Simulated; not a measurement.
# ThPb₃: phonon dispersion

ThPb₃, cubic, space group Pm3̄m (No. 221); a = 4.855 Å. The plot shows phonons computed with PBEsol by linear response on a 2 × 2 × 2 mesh of wavevectors (a plane-wave cutoff of 420 eV and 10 × 10 × 10 k-points). The density of states is smoothed a little.

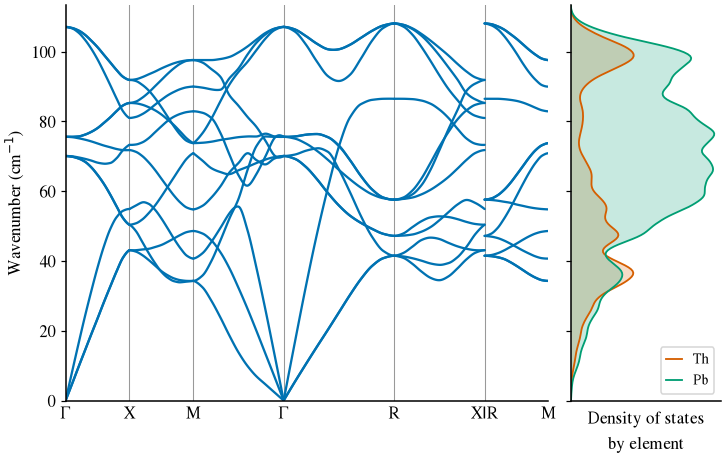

With four atoms in the primitive cell there are 12 branches, three of them acoustic. The slopes of the acoustic branches next to Γ give speeds of sound towards X of 1.4 km/s for the two transverse waves and 2.4 km/s for the longitudinal one. At 300 K the thermal energy kT corresponds to 209 cm⁻¹; the harmonic heat capacity then reaches 99 % of the classical 3R per mole of atoms. The zero-point energy comes to 12.5 meV per atom.

Run time: 7.5 min on 4 threads of Arm Neoverse V1, shared host (DFPT phonons, PBEsol, ThPb3, 4 atoms, k-mesh 10×10×10, cutoff 420 eV, q-mesh 2×2×2).
